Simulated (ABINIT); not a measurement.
# BaHfO₃: electron bands

BaHfO₃ in the tetragonal space group P4mm, with a = 4.170 Å and c = 4.170 Å. The bands below were computed with PBE in ABINIT (a plane-wave cutoff of 980 eV). Dots are the computed points. Zero is the top of the valence band.

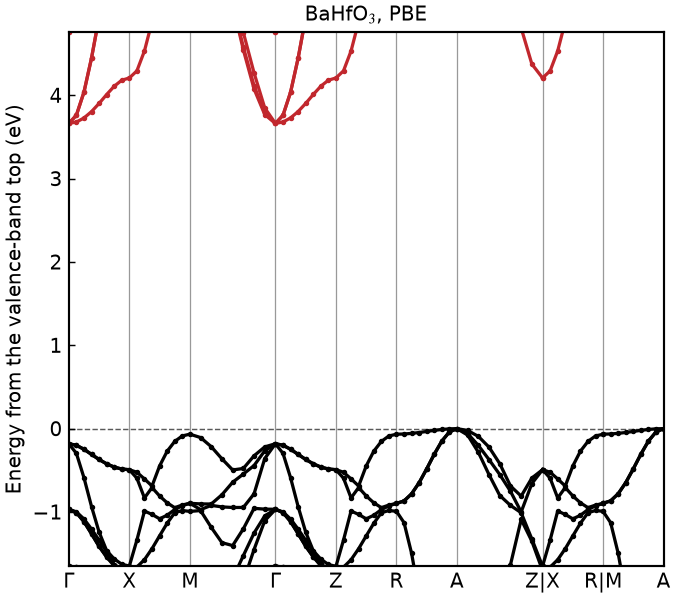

## Read from the plot

1. Where on the path is the highest filled state?
2. Where is the bottom of the conduction band?
3. Is the gap on this path direct, and how large is it?

## Answers

1. At A.
2. At Γ.
3. Indirect, 3.66 eV; the smallest vertical gap is 3.84 eV.

Gaps from PBE tend to fall short of measured ones, often by a third or more. Spin–orbit coupling is left out; with Hf in the crystal it would split and shift some of these bands, gaps included. Whether BaHfO₃ takes this structure at room conditions isn't tested here.

Wall times in the study that this comes from, which may hold more runs than are used here (ABINIT, PBE, BaHfO3, 5 atoms, cutoff 36 Ha), all on 8 MPI ranks of Arm Neoverse V1, shared host:

| run | k-mesh | wall time |
| --- | --- | --- |
| SCF | 6×6×6 | 42 s |
| bands | – | 44 s |

Each time is that of one step. Some steps read the files of earlier runs, which need not all be listed here.
